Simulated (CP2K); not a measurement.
# CH4O (methanol) at r2SCAN/TZV2P-MOLOPT-SCAN-GTH (core potential)

What is the energy change on altering one bond length of CH4O (methanol) at r2SCAN/TZV2P-MOLOPT-SCAN-GTH (core potential)? 

Program for the calculation: CP2K 2026.2.

**What was measured.**

NIST CCCBDB quotes, for the gas: dipole moment 1.7 D.

How close the calculation comes is told below.

## (1) The structure to begin with

CH4O: 6 atoms, total charge 0, spin state singlet. SMILES: `CO`. The shape is that of a PBE0-D4/def2-TZVP optimisation.

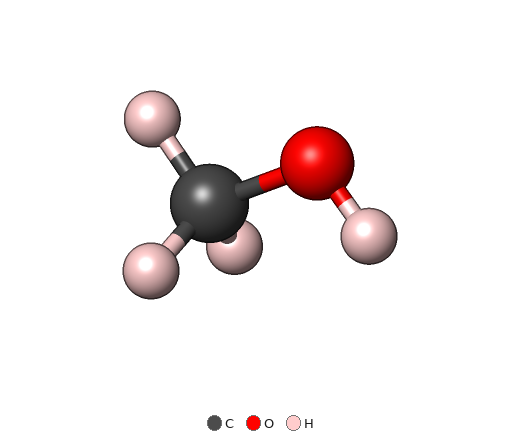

Viewed from a chosen angle; carbon dark grey, oxygen red, hydrogen pink.

## (2) The energy at r2SCAN/TZV2P-MOLOPT-SCAN-GTH (core potential)

File mol.inp:

```
&GLOBAL
    PROJECT_NAME mol
    RUN_TYPE ENERGY
    PRINT_LEVEL MEDIUM
&END GLOBAL
&FORCE_EVAL
    METHOD QUICKSTEP
    &DFT
        BASIS_SET_FILE_NAME BASIS_MOLOPT_UZH
        POTENTIAL_FILE_NAME POTENTIAL_UZH
        CHARGE 0
        MULTIPLICITY 1
        &QS
            METHOD GPW
            EPS_DEFAULT 1.0E-10
        &END QS
        &MGRID
            CUTOFF 550
            REL_CUTOFF 50
            NGRIDS 4
        &END MGRID
        &POISSON
            PERIODIC NONE
            POISSON_SOLVER MULTIPOLE
        &END POISSON
        &SCF
            SCF_GUESS ATOMIC
            EPS_SCF 1.0E-06
            MAX_SCF 100
            ADDED_MOS 3
            &DIAGONALIZATION
                ALGORITHM STANDARD
            &END DIAGONALIZATION
            &MIXING
                METHOD BROYDEN_MIXING
                ALPHA 0.3
                NBUFFER 4
            &END MIXING
        &END SCF
        &XC
            &XC_FUNCTIONAL
                &MGGA_X_R2SCAN
                &END MGGA_X_R2SCAN
                &MGGA_C_R2SCAN
                &END MGGA_C_R2SCAN
            &END XC_FUNCTIONAL
        &END XC
        &PRINT
            &MOMENTS
                PERIODIC F
                REFERENCE COM
                MAX_MOMENT 1
            &END MOMENTS
            &MO ON
                ENERGIES T
                OCCUPATION_NUMBERS T
                NDIGITS 6
                &EACH
                    QS_SCF 0
                &END EACH
                ADD_LAST NUMERIC
            &END MO
            &HIRSHFELD OFF
            &END HIRSHFELD
        &END PRINT
    &END DFT
    &SUBSYS
        &CELL
            ABC [angstrom] 8.7 9 9.2
            PERIODIC NONE
        &END CELL
        &COORD
            C      4.254550     4.282550     4.281450
            O      4.177950     4.806450     5.587250
            H      3.478250     3.521550     4.196250
            H      5.221750     3.806350     4.077950
            H      4.070250     5.044350     3.513750
            H      4.855050     5.478450     5.686250
        &END COORD
        &KIND C
            BASIS_SET TZV2P-MOLOPT-SCAN-GTH-q4
            POTENTIAL GTH-SCAN-q4
        &END KIND
        &KIND O
            BASIS_SET TZV2P-MOLOPT-SCAN-GTH-q6
            POTENTIAL GTH-SCAN-q6
        &END KIND
        &KIND H
            BASIS_SET TZV2P-MOLOPT-SCAN-GTH-q1
            POTENTIAL GTH-SCAN-q1
        &END KIND
    &END SUBSYS
&END FORCE_EVAL
```

Started as:

```sh
OMP_NUM_THREADS=1 cp2k.psmp mol.inp > mol.out
```

Output (excerpt; [...] marks lines left out):

```text
CP2K| version string:                                       CP2K version 2026.2
[...]
 GLOBAL| Method name                                                        CP2K
[...]
 GLOBAL| Run type                                                         ENERGY
[...]
 DFT| Spin restricted Kohn-Sham (RKS) calculation                            RKS
 DFT| Multiplicity                                                             1
[...]
 DFT| Charge                                                                   0
[...]
 FUNCTIONAL| MGGA_X_R2SCAN:
[...]
 FUNCTIONAL| MGGA_C_R2SCAN:
[...]
 QS| Method:                                                                 GPW
[...]
 QS| Density cutoff [a.u.]:                                                275.0
[...]
 QS| Relative density cutoff [a.u.]:                                        25.0
[...]
                             - Atoms:                                          6
[...]
                             - Spherical basis functions:                    114
[...]
 Number of electrons:                                                         14
[...]
     1 NoMix/Diag. 0.30E+00    3.0     1.17827489       -23.7639022644 -2.38E+01
[...]
    29 Broy./Diag. 0.30E+00    4.0     0.00000059       -24.0520681572  5.16E-08
  *** SCF run converged in    29 steps ***
[...]
  Overlap energy of the core charge distribution:               0.00000070301671
  Self energy of the core charge distribution:                -61.35366798910991
  Core Hamiltonian energy:                                     18.14411402275424
  Hartree energy:                                              25.85503682352302
  Exchange-correlation energy:                                 -6.69755171738436
  Total energy:                                               -24.05206815720031
[...]
                     Mulliken Population Analysis
 #  Atom  Element  Kind  Atomic population                           Net charge
       1     C        1          3.816427                              0.183573
       2     O        2          6.412343                             -0.412343
       3     H        3          0.967737                              0.032263
       4     H        3          0.976338                              0.023662
       5     H        3          0.976945                              0.023055
       6     H        3          0.850210                              0.149790
 # Total charge                             14.000000                 -0.000000
[...]
  Dipole moment [Debye]
    X=  0.1072596E+01 Y=  0.5059636E+00 Z= -0.1064639E+01  Total=      1.5937118
 ENERGY| Total FORCE_EVAL ( QS ) energy [hartree]            -24.052068157200310
[...]
```

It took 1.9 min on 1 thread of Arm Neoverse N1, shared host; peak memory 1.4 GiB.

## (3) The distorted shape at the same level

File qs.inp:

```
&FORCE_EVAL
  METHOD QS
  &DFT
    BASIS_SET_FILE_NAME BASIS_MOLOPT_UZH
    POTENTIAL_FILE_NAME POTENTIAL_UZH
    CHARGE 0
    MULTIPLICITY 1
    ! Quickstep
    &QS
      METHOD GPW
      EPS_DEFAULT 1.0E-10
    &END QS
    &MGRID
      CUTOFF 550
      REL_CUTOFF 50
      NGRIDS 4
    &END MGRID
    &POISSON
      PERIODIC NONE
      POISSON_SOLVER MULTIPOLE
    &END POISSON
    &SCF
      SCF_GUESS ATOMIC
      EPS_SCF 1.0E-06
      MAX_SCF 100
      ADDED_MOS 10
      &DIAGONALIZATION
        ALGORITHM STANDARD
      &END DIAGONALIZATION
      &MIXING
        METHOD DIRECT_P_MIXING
        ALPHA 0.4
      &END MIXING
    &END SCF
    ! exchange and correlation
    &XC
      &XC_FUNCTIONAL
        &MGGA_X_R2SCAN
        &END MGGA_X_R2SCAN
        &MGGA_C_R2SCAN
        &END MGGA_C_R2SCAN
      &END XC_FUNCTIONAL
    &END XC
    &PRINT
      &MOMENTS
        PERIODIC F
        REFERENCE COM
        MAX_MOMENT 1
      &END MOMENTS
      &MO ON
        ENERGIES T
        OCCUPATION_NUMBERS T
        NDIGITS 6
        &EACH
          QS_SCF 0
        &END EACH
        ADD_LAST NUMERIC
      &END MO
      &HIRSHFELD OFF
      &END HIRSHFELD
    &END PRINT
  &END DFT
  &SUBSYS
    &CELL
      ABC [angstrom] 8.7 9.2 9.2
      PERIODIC NONE
    &END CELL
    &COORD
      C     -0.291520    -0.408990    -0.305399
      O     -0.368120     0.114910     1.000401
      H     -1.067820    -1.169990    -0.390599
      H      0.675680    -0.885190    -0.508899
      H     -0.475820     0.352810    -1.073099
      H      0.512100     0.988500     1.129100
    &END COORD
    &TOPOLOGY
      &CENTER_COORDINATES
      &END CENTER_COORDINATES
    &END TOPOLOGY
    &KIND C
      BASIS_SET TZV2P-MOLOPT-SCAN-GTH-q4
      POTENTIAL GTH-SCAN-q4
    &END KIND
    &KIND O
      BASIS_SET TZV2P-MOLOPT-SCAN-GTH-q6
      POTENTIAL GTH-SCAN-q6
    &END KIND
    &KIND H
      BASIS_SET TZV2P-MOLOPT-SCAN-GTH-q1
      POTENTIAL GTH-SCAN-q1
    &END KIND
  &END SUBSYS
&END FORCE_EVAL

&GLOBAL
  PROJECT qs
  RUN_TYPE ENERGY
  PRINT_LEVEL MEDIUM
&END GLOBAL
```

Started as:

```sh
OMP_NUM_THREADS=1 cp2k.psmp qs.inp > qs.out
```

Output (excerpt; [...] marks lines left out):

```text
CP2K| version string:                                       CP2K version 2026.2
[...]
 GLOBAL| Method name                                                        CP2K
[...]
 GLOBAL| Run type                                                         ENERGY
[...]
 DFT| Spin restricted Kohn-Sham (RKS) calculation                            RKS
 DFT| Multiplicity                                                             1
[...]
 DFT| Charge                                                                   0
[...]
 FUNCTIONAL| MGGA_X_R2SCAN:
[...]
 FUNCTIONAL| MGGA_C_R2SCAN:
[...]
 QS| Method:                                                                 GPW
[...]
 QS| Density cutoff [a.u.]:                                                275.0
[...]
 QS| Relative density cutoff [a.u.]:                                        25.0
[...]
                             - Atoms:                                          6
[...]
                             - Spherical basis functions:                    114
[...]
 Number of electrons:                                                         14
[...]
     1 P_Mix/Diag. 0.40E+00    3.6     1.21247747       -23.6866535001 -2.37E+01
[...]
    14 DIIS/Diag.  0.34E-06    4.2     0.00000019       -24.0109470594  2.69E-10
  *** SCF run converged in    14 steps ***
[...]
  Overlap energy of the core charge distribution:               0.00000067970205
  Self energy of the core charge distribution:                -61.35366798910991
  Core Hamiltonian energy:                                     17.81709372723163
  Hartree energy:                                              26.11443904516709
  Exchange-correlation energy:                                 -6.58881252239127
  Total energy:                                               -24.01094705940042
[...]
  Dipole moment [Debye]
    X=  0.1132644E+01 Y=  0.5654517E+00 Z= -0.1054350E+01  Total=      1.6475047
 ENERGY| Total FORCE_EVAL ( QS ) energy [hartree]            -24.010947059400415
[...]
```

Wall time 64 s (1 thread of Arm Neoverse N1, shared host); peak memory 0.98 GiB.

## (4) What came out

At r2SCAN/TZV2P-MOLOPT-SCAN-GTH (core potential):

```
                                                         quantity         value
                                        first shape: total energy  -24.05207 Eh
                                       first shape: dipole moment        1.59 D
                                         first shape: HOMO energy      -6.57 eV
                                         first shape: LUMO energy       1.39 eV
                                       first shape: HOMO–LUMO gap       7.96 eV
                                    distorted shape: total energy  -24.01095 Eh
                                   distorted shape: dipole moment        1.65 D
                                     distorted shape: HOMO energy      -6.38 eV
                                     distorted shape: LUMO energy      -0.94 eV
                                   distorted shape: HOMO–LUMO gap       5.44 eV
energy change with the O2–H6 bond stretched from 0.959 to 1.247 Å      1.119 eV
```

In words: With the O2–H6 bond stretched from 0.959 to 1.247 Å the energy rises by 1.12 eV (108 kJ/mol). The first shape isn't relaxed at this level, so the change isn't measured from a minimum. Experiment gives 1.70 D for the dipole moment (NIST CCCBDB), so the computed value is 0.11 D (6 %) too low.
